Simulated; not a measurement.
# Os (P6_3/mmc, 2 atoms in the cell): pressure against volume, fitted and tested on a withheld row

System: Os (P6_3/mmc, 2 atoms in the cell), 2 Os in the cell. From the study “Phonons of Os (P6_3/mmc, 2 atoms in the cell) against volume”.

Method: DFT LDA, scalar-relativistic, plane waves, PAW; PAW set soft_1. Settings shared by all rows: cutoff 420 eV. Spin-orbit coupling is left out, which can matter for the heavy elements here. The PAW files were made for PBE; the program adapts parts of them to the functional of the run, but their partial waves stay those of PBE, an approximation that was not tested in this session. Only the zone centre was solved, so an instability at another wavevector cannot show here.

Each row is one cell with its response, relaxed at fixed volume as far as symmetry leaves anything free; energies are extrapolated to zero smearing, and E0 is that at rest; shape and atoms are relaxed in each cell where symmetry leaves them free; all runs use 18×18×12 k points and Methfessel-Paxton smearing of 0.2 eV.

The table, with one value held back:

| volume (Å³/atom) | pressure (GPa) |
| --- | --- |
| 12.328 | 60.55 |
| 12.602 | 45.53 |
| 12.876 | 32.13 |
| 13.15 | 20.18 |
| 13.424 | 9.51 |
| 13.561 | 4.62 |
| 13.698 | 0.00 |
| 13.972 | -8.48 |
| 14.246 | -16.03 |
| 14.52 | ? |

Choose a law, fit it, and give the withheld pressure (volume = 14.52 Å³/atom).

**Law.** The bulk modulus is B = −dP/d ln V, and it changes with volume, so the pressure is fitted as a parabola in u = ln(V/13.561). In symbols, P = c0 + c1 u + c2 u², with pressure in GPa.

**Fit.** Least squares on 9 rows gives c0 = 4.5419, c1 = -473.4 and c2 = 1183.56.

| volume (Å³/atom) | u | computed | fit | computed − fit |
| --- | --- | --- | --- | --- |
| 12.328 | -0.095325 | 60.55 | 60.424 | 0.126 |
| 12.602 | -0.073342 | 45.53 | 45.629 | -0.099 |
| 12.876 | -0.051833 | 32.13 | 32.259 | -0.129 |
| 13.15 | -0.030776 | 20.18 | 20.232 | -0.052 |
| 13.424 | -0.010154 | 9.51 | 9.471 | 0.039 |
| 13.561 | 0 | 4.62 | 4.542 | 0.078 |
| 13.698 | 0.010052 | 0.00 | -0.097 | 0.097 |
| 13.972 | 0.029857 | -8.48 | -8.537 | 0.057 |
| 14.246 | 0.049278 | -16.03 | -15.912 | -0.118 |

At V = 13.561, where u = 0, the slope gives B = −dP/d ln V = 473 GPa. The fit crosses zero pressure at u = 0.00984, V = 13.7 Å³/atom.

**Prediction.** At volume = 14.52 Å³/atom, u = 0.068329, so the law predicts -22.279 GPa. The computed value is -22.75 GPa, 0.471 below the prediction (2.1 % of it). The row lies beyond the fitted rows, so this is an extrapolation. The miss is 5 times the rms residual of the fit, 0.094.

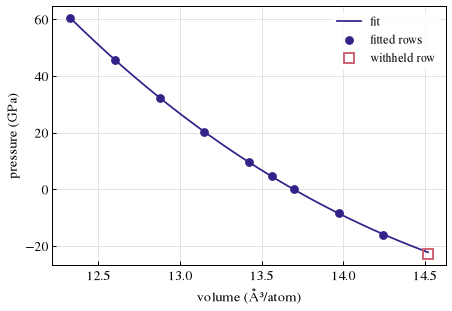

The rows, the fitted law and the withheld row.

Wall times in the study that this comes from, which may hold more runs than are used here (LDA, Os, 2 atoms, cutoff 420 eV), all on 4 threads of Arm Neoverse V1, shared host:

| run | k-mesh | runs | wall time |
| --- | --- | --- | --- |
| cell relaxation | 9×9×6 | 1 | 2.5 s |
| cell relaxation | 18×18×10 | 1 | 7.5 s |
| cell relaxation | 18×18×12 | 10 | 6.4 to 8.5 s each |
| DFPT phonons | 18×18×12 | 10 | 21 to 25 s each |

[Hosts, paths, dates, database ids (printed as entryN), source tags and the programs' standing remarks are cut or masked in the printed files.]
